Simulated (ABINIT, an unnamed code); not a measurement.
# Bi2O3 (R-3c): changed settings of a GW run in ABINIT

Aim: change inputs of a GW run on Bi2O3 (R-3c) and see what moves.

Calculated with ABINIT 10.8.3; PBEsol and many-body steps on it, plane waves.

## (1) Starting point

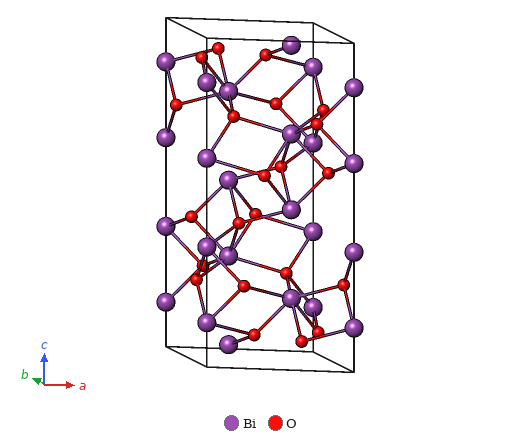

The starting structure, seen slightly off an axis (bismuth purple, oxygen red). This picture shows the conventional cell, with its axes. Some periodic images of atoms are drawn too.

The cell and positions are those that the Materials Project relaxed with its own functionals (PBE, PBE+U or r2SCAN), kept fixed. Spin-orbit coupling is left out unless a step names it.

## (2) Screening, 2×2×2 mesh, 212 bands, screening to 141.5 eV

This step: ABINIT 10.8.3; RPA screening on PBEsol, plane waves, norm-conserving pseudopotentials.

The RPA dielectric matrix is built and inverted for each q.

Contents of run.abi:

```
acell 3*1.0 Angstrom
rprim 
  3.168184929186 1.829152421708 4.617593938700
  -3.168184929186 1.829152421708 4.617593938700
  0.000000000000 -3.658304843416 4.617593938700
ntypat 2
znucl 83 8
natom 10
typat 1 1 1 1 2 2 2 2 2 2
xred 
  0.865141990000 0.865141990000 0.865141990000
  0.634858010000 0.634858010000 0.634858010000
  0.365141990000 0.365141990000 0.365141990000
  0.134858010000 0.134858010000 0.134858010000
  0.502239760000 0.997760240000 0.250000000000
  0.250000000000 0.502239760000 0.997760240000
  0.997760240000 0.250000000000 0.502239760000
  0.002239760000 0.750000000000 0.497760240000
  0.750000000000 0.497760240000 0.002239760000
  0.497760240000 0.002239760000 0.750000000000
pp_dirpath "pseudos"
pseudos "Bi.upf, O.upf"
ecut 42
ngkpt 2 2 2
nshiftk 1
shiftk 0 0 0
kptopt 1
chksymbreak 0
istwfk *1
occopt 1
irdwfk 1
optdriver 3
nband 212
ecuteps 5.2
inclvkb 2
awtr 1
symchi 1
indata_prefix "in"
outdata_prefix "out"
tmpdata_prefix "tmp"
```

Launch:

```console
> OMP_NUM_THREADS=1 mpirun -n 8 abinit run.abi > log
```

The log of the run:

```text
.Version 10.8.3 of ABINIT. v10.8.2 released Aug 2026.

 Symmetries : space group R-3 c (#167); Bravais hR (rhombohedral)
[... echo of the input left out ...]
== DATASET  1 ==================================================================
-   mpi_nproc: 8, omp_nthreads: 1 (-1 if OMP is not activated)

--- !DatasetInfo
iteration_state: {dtset: 1, }
dimensions: {natom: 10, nkpt: 4, mband: 212, nsppol: 1, nspinor: 1, nspden: 1, mpw: 14120, }
cutoff_energies: {ecut:  42.0, pawecutdg:  -1.0, }
electrons: {nelect:   1.28000000E+02, charge:   0.00000000E+00, occopt:   1.00000000E+00, tsmear:   1.00000000E-02, }

 SCREENING: Calculation of the susceptibility and dielectric matrices

 Based on a program developped by R.W. Godby, V. Olevano, G. Onida, and L. Reining.
 Incorporated in ABINIT by V. Olevano, G.-M. Rignanese, and M. Torrent.
.Using double precision arithmetic ; gwpc =  8

[... cell and pseudopotentials left out ...]
--------------------------------------------------------------------------------

 ==== K-mesh for the wavefunctions ====
 Number of points in the irreducible wedge :     4
[... list of points left out ...]
 Together with 12 symmetry operations and time-reversal symmetry
 yields     8 points in the full Brillouin Zone.

 ==== Q-mesh for the screening function ====
 Number of points in the irreducible wedge :     4
[... list of points left out ...]
 Together with 12 symmetry operations and time-reversal symmetry
 yields     8 points in the full Brillouin Zone.

 setmesh: FFT mesh size selected  =    48x   48x   48
          total number of points  =       110592

 vcoul_init : cutoff-mode = AUXILIARY_FUNCTION
 q-points for optical limit:   1
     1)      0.000010    0.000020    0.000030

- screening: taking advantage of time-reversal symmetry
- Maximum band index for partially occupied states nbvw = 64
- Remaining bands to be divided among processors   nbcw = 148
- Number of bands treated by each node ~18

 Number of electrons calculated from density =  128.0000; Expected =  128.0000
 average of density, n =  0.118137
 r_s =    1.2643
 omega_plasma =   33.1550 [eV]

 calculating chi0 at frequencies [eV] :
  1    0.000000E+00    0.000000E+00
  2    0.000000E+00    3.315497E+01

--------------------------------------------------------------------------------
  q-point number  1        q = ( 0.000000, 0.000000, 0.000000) [r.l.u.]
--------------------------------------------------------------------------------
[... chi0 elements left out ...]
 For q-point:  0.000010 0.000020 0.000030
  dielectric constant =   6.9229
  dielectric constant without local fields =   7.8596

  Average fulfillment of the sum rule on Im[epsilon] for q-point    1 :     53.70  [%]
[... wings left out ...]
  q-point number  2        q = ( 0.500000, 0.000000, 0.000000) [r.l.u.]
--------------------------------------------------------------------------------
[... chi0 elements left out ...]
  Average fulfillment of the sum rule on Im[epsilon] for q-point    2 :     60.34  [%]

 [... 2 further q-points ...]
```

It took 2.1 min on 8 MPI ranks of Arm Neoverse V2, shared host; peak memory 7 GiB; 17 min of CPU time.

This step gave:

```
ε∞ with local fields, on this mesh, along the program's q direction : 6.923
the same without local fields                                       : 7.860
plasma frequency                                                    : 33.16 eV
plane waves in the screening matrix                                 : 609
```

Local fields lower ε∞ by 12 %. On a Γ-centred mesh this coarse the value itself is usually too large, while a short band sum pulls it down.

## (3) Base

The self-energy is evaluated for the states that the input lists, and the levels follow from it, in one-shot runs by the linearised quasiparticle equation.

This step: G0W0 on PBEsol, plane waves, norm-conserving pseudopotentials.

run.abi, as its differences from that of step 2:

```diff
@@ -31,8 +31,19 @@
 irdwfk 1
-optdriver 3
+optdriver 4
 nband 212
+gwcalctyp 0
+ecutsigx 42
+symsigma 1
+nkptgw 3
+kptgw 
+  0.0000000000 0.0000000000 0.0000000000
+  0.5000000000 0.5000000000 0.0000000000
+  0.5000000000 0.5000000000 0.5000000000
+bdgw 
+  63 66
+  63 66
+  63 66
 ecuteps 5.2
-inclvkb 2
-awtr 1
-symchi 1
+irdscr 1
+ppmodel 1
 indata_prefix "in"
```

The log of the run:

```text
.Version 10.8.3 of ABINIT. v10.8.2 released Aug 2026.

 Symmetries : space group R-3 c (#167); Bravais hR (rhombohedral)
[... echo of the input left out ...]
== DATASET  1 ==================================================================
-   mpi_nproc: 8, omp_nthreads: 1 (-1 if OMP is not activated)

--- !DatasetInfo
iteration_state: {dtset: 1, }
dimensions: {natom: 10, nkpt: 4, mband: 212, nsppol: 1, nspinor: 1, nspden: 1, mpw: 14120, }
cutoff_energies: {ecut:  42.0, pawecutdg:  -1.0, }
electrons: {nelect:   1.28000000E+02, charge:   0.00000000E+00, occopt:   1.00000000E+00, tsmear:   1.00000000E-02, }

 SIGMA: Calculation of the GW corrections

 Based on a program developped by R.W. Godby, V. Olevano, G. Onida, and L. Reining.
 Incorporated in ABINIT by V. Olevano, G.-M. Rignanese, and M. Torrent.
.Using double precision arithmetic ; gwpc =  8

[... cell and pseudopotentials left out ...]
--------------------------------------------------------------------------------

 ==== K-mesh for the wavefunctions ====
 Number of points in the irreducible wedge :     4
[... list of points left out ...]
 Together with 12 symmetry operations and time-reversal symmetry
 yields     8 points in the full Brillouin Zone.

 ==== Q-mesh for screening function ====
 Number of points in the irreducible wedge :     4
[... list of points left out ...]
 Together with 12 symmetry operations and time-reversal symmetry
 yields     8 points in the full Brillouin Zone.

 vcoul_init : cutoff-mode = AUXILIARY_FUNCTION
 q-points for optical limit:   1
     1)      0.000010    0.000020    0.000030
 setmesh: FFT mesh size selected  =    72x   72x   72
          total number of points  =       373248

 Number of electrons calculated from density =  128.0000; Expected =  128.0000
 average of density, n =  0.118137
 r_s =    1.2643
 omega_plasma =   33.1550 [eV]

 === KS Band Gaps ===
  >>>> For spin  1
   Minimum direct gap =   2.7622 [eV], located at k-point      :   0.5000  0.5000  0.5000
   Fundamental gap    =   2.3789 [eV], Top of valence bands at :   0.0000  0.0000  0.0000
                                       Bottom of conduction at :   0.5000  0.5000  0.0000
 SIGMA fundamental parameters:
 PLASMON POLE MODEL  1
 number of plane-waves for SigmaX                14101
 number of plane-waves for SigmaC and W            609
 number of plane-waves for wavefunctions         14101
 number of bands                                   212
 number of independent spin polarizations            1
 number of spinorial components                      1
 number of k-points in IBZ                           4
 number of q-points in IBZ                           4
 number of symmetry operations                      12
 number of k-points in BZ                            8
 number of q-points in BZ                            8
 number of frequencies for dSigma/dE                 9
 frequency step for dSigma/dE [eV]                0.25
 number of omega for Sigma on real axis              0
 max omega for Sigma on real axis  [eV]           0.00
 zcut for avoiding poles [eV]                     0.10

 EPSILON^-1 parameters (SCR file):
 dimension of the eps^-1 matrix on file            609
 dimension of the eps^-1 matrix used               609
 number of plane-waves for wavefunctions         14101
 number of bands                                   212
 number of q-points in IBZ                           4
 number of frequencies                               2
 number of real frequencies                          1
 number of imag frequencies                          1

 matrix elements of self-energy operator (all in [eV])

 Perturbative Calculation

--- !SelfEnergy_ee
iteration_state: {dtset: 1, }
kpoint     : [   0.000,    0.000,    0.000, ]
spin       : 1
KS_gap     :    3.367
QP_gap     :    4.034
Delta_QP_KS:    0.667
data: !SigmaeeData |
     Band     E0 <VxcDFT>   SigX SigC(E0)      Z dSigC/dE  Sig(E)    E-E0       E
       63   7.460 -19.087 -22.818   4.208   0.780  -0.282 -18.715   0.372   7.831
       64   7.954 -19.880 -23.532   4.252   0.777  -0.287 -19.414   0.466   8.420
       65  11.320 -13.601  -9.271  -2.967   0.831  -0.203 -12.468   1.133  12.454
       66  11.320 -13.601  -9.271  -2.967   0.831  -0.203 -12.468   1.133  12.454

--- !SelfEnergy_ee
iteration_state: {dtset: 1, }
kpoint     : [   0.500,    0.500,    0.000, ]
spin       : 1
KS_gap     :    2.783
QP_gap     :    3.342
Delta_QP_KS:    0.560
data: !SigmaeeData |
     Band     E0 <VxcDFT>   SigX SigC(E0)      Z dSigC/dE  Sig(E)    E-E0       E
       63   7.487 -19.284 -22.830   4.056   0.781  -0.281 -18.886   0.398   7.886
       64   7.550 -19.338 -22.524   3.746   0.785  -0.274 -18.899   0.439   7.989
[...]
--- !SelfEnergy_ee
iteration_state: {dtset: 1, }
kpoint     : [   0.500,    0.500,    0.500, ]
spin       : 1
KS_gap     :    2.762
QP_gap     :    3.392
Delta_QP_KS:    0.629
data: !SigmaeeData |
     Band     E0 <VxcDFT>   SigX SigC(E0)      Z dSigC/dE  Sig(E)    E-E0       E
[...]
64   7.663 -19.434 -23.183   4.267   0.779  -0.284 -19.030   0.404   8.067
       65  10.425 -13.500  -9.462  -2.800   0.834  -0.199 -12.467   1.033  11.459
       66  10.425 -13.500  -9.462  -2.800   0.834  -0.199 -12.467   1.033  11.459

== END DATASET(S) ==============================================================
================================================================================

 -outvars: echo values of variables after computation  --------
           etotal      0.0000000000E+00
            nband         212
             nkpt           4
          spgroup         167
 [... the other variables as echoed above ...]

 Calculation completed.
```

Elapsed: 28 s, on 8 MPI ranks; peak memory 4 GiB.

Numbers from this step:

```
G0W0 gap on the points computed              : 2.912 eV
starting gap on the mesh                     : 2.379 eV
k of the valence top                         : 0, 0, 0
k of the conduction bottom                   : 0.5, 0.5, 0
Z at the valence top                         : 0.777
Z at the conduction bottom                   : 0.827
least direct G0W0 gap on the computed points : 3.343 eV
```

The gap on the mesh goes from 2.38 eV to 2.91 eV, a correction of +0.53 eV.

## (4) No symmetry in the self-energy

run.abi, as its differences from that of step 3:

```diff
@@ -35,3 +35,3 @@
 ecutsigx 42
-symsigma 1
+symsigma 0
 nkptgw 3
```

The log of the run:

```text
.Version 10.8.3 of ABINIT. v10.8.2 released Aug 2026.

 Symmetries : space group R-3 c (#167); Bravais hR (rhombohedral)
[... echo of the input left out ...]
== DATASET  1 ==================================================================
-   mpi_nproc: 8, omp_nthreads: 1 (-1 if OMP is not activated)

--- !DatasetInfo
iteration_state: {dtset: 1, }
dimensions: {natom: 10, nkpt: 4, mband: 212, nsppol: 1, nspinor: 1, nspden: 1, mpw: 14120, }
cutoff_energies: {ecut:  42.0, pawecutdg:  -1.0, }
electrons: {nelect:   1.28000000E+02, charge:   0.00000000E+00, occopt:   1.00000000E+00, tsmear:   1.00000000E-02, }

 SIGMA: Calculation of the GW corrections

 Based on a program developped by R.W. Godby, V. Olevano, G. Onida, and L. Reining.
 Incorporated in ABINIT by V. Olevano, G.-M. Rignanese, and M. Torrent.
.Using double precision arithmetic ; gwpc =  8

[... cell and pseudopotentials left out ...]
--------------------------------------------------------------------------------

 ==== K-mesh for the wavefunctions ====
 Number of points in the irreducible wedge :     4
[... list of points left out ...]
 Together with 12 symmetry operations and time-reversal symmetry
 yields     8 points in the full Brillouin Zone.

 ==== Q-mesh for screening function ====
 Number of points in the irreducible wedge :     4
[... list of points left out ...]
 Together with 12 symmetry operations and time-reversal symmetry
 yields     8 points in the full Brillouin Zone.

 vcoul_init : cutoff-mode = AUXILIARY_FUNCTION
 q-points for optical limit:   1
     1)      0.000010    0.000020    0.000030
 setmesh: FFT mesh size selected  =    72x   72x   72
          total number of points  =       373248

 Number of electrons calculated from density =  128.0000; Expected =  128.0000
[...]
number of plane-waves for wavefunctions         14101
 number of bands                                   212
 number of q-points in IBZ                           4
 number of frequencies                               2
 number of real frequencies                          1
 number of imag frequencies                          1

 matrix elements of self-energy operator (all in [eV])

 Perturbative Calculation

--- !SelfEnergy_ee
iteration_state: {dtset: 1, }
kpoint     : [   0.000,    0.000,    0.000, ]
spin       : 1
KS_gap     :    3.367
QP_gap     :    4.034
Delta_QP_KS:    0.668
data: !SigmaeeData |
     Band     E0 <VxcDFT>   SigX SigC(E0)      Z dSigC/dE  Sig(E)    E-E0       E
       63   7.460 -19.087 -22.818   4.208   0.780  -0.282 -18.715   0.372   7.831
       64   7.954 -19.880 -23.532   4.252   0.777  -0.287 -19.414   0.466   8.420
       65  11.320 -13.601  -9.271  -2.967   0.831  -0.203 -12.468   1.134  12.454
[...]
--- !SelfEnergy_ee
iteration_state: {dtset: 1, }
kpoint     : [   0.500,    0.500,    0.000, ]
spin       : 1
KS_gap     :    2.783
QP_gap     :    3.342
Delta_QP_KS:    0.560
data: !SigmaeeData |
     Band     E0 <VxcDFT>   SigX SigC(E0)      Z dSigC/dE  Sig(E)    E-E0       E
[...]
--- !SelfEnergy_ee
iteration_state: {dtset: 1, }
kpoint     : [   0.500,    0.500,    0.500, ]
spin       : 1
KS_gap     :    2.762
QP_gap     :    3.391
Delta_QP_KS:    0.629
data: !SigmaeeData |
     Band     E0 <VxcDFT>   SigX SigC(E0)      Z dSigC/dE  Sig(E)    E-E0       E
[...]
65  10.425 -13.500  -9.462  -2.800   0.834  -0.199 -12.467   1.033  11.459
       66  10.425 -13.500  -9.462  -2.800   0.834  -0.199 -12.467   1.033  11.459

== END DATASET(S) ==============================================================
================================================================================

 -outvars: echo values of variables after computation  --------
           etotal      0.0000000000E+00
            nband         212
             nkpt           4
          spgroup         167
 [... the other variables as echoed above ...]

 Calculation completed.
```

Elapsed: 46 s, on 8 MPI ranks; peak memory 4.4 GiB.

This step gave:

| Quantity | Value |
| --- | --- |
| G0W0 gap on the points computed | 2.912 eV |
| starting gap on the mesh | 2.379 eV |
| k of the valence top | 0, 0, 0 |
| k of the conduction bottom | 0.5, 0.5, 0 |
| Z at the valence top | 0.777 |
| Z at the conduction bottom | 0.827 |
| least direct G0W0 gap on the computed points | 3.343 eV |

Against G0W0 in ABINIT (2×2×2 mesh, 212 bands, screening to 141.5 eV, Godby-Needs plasmon pole), the gap moves by +0.000 eV.

(Part 1 of 2 ends here.)

[Paths, hosts, dates, memory and timing lines, banners, echoed tables and standing remarks are left out of the program output.]

[Logs are printed without paths, hosts, clocks, repeated set-up lines and the standing remarks that a program may print on its own settings, such as how far it seeks lower states.]

[Runs of the session that timed out or met a known fault of the program may be left out.]

[Hosts, paths, dates, database ids (printed as entryN), source tags and the programs' standing remarks are cut or masked in the printed files.]

[G0W0 gaps are taken among the corrected bands and points alone; a level outside them can change the order at an edge.]

[Where the unnamed code stands beside ABINIT at settings called matched, ABINIT's density can come from a denser mesh and the files from another edition; pairs whose starting gaps differed by over 0.03 eV were left out, so agreement reads better than it is.]
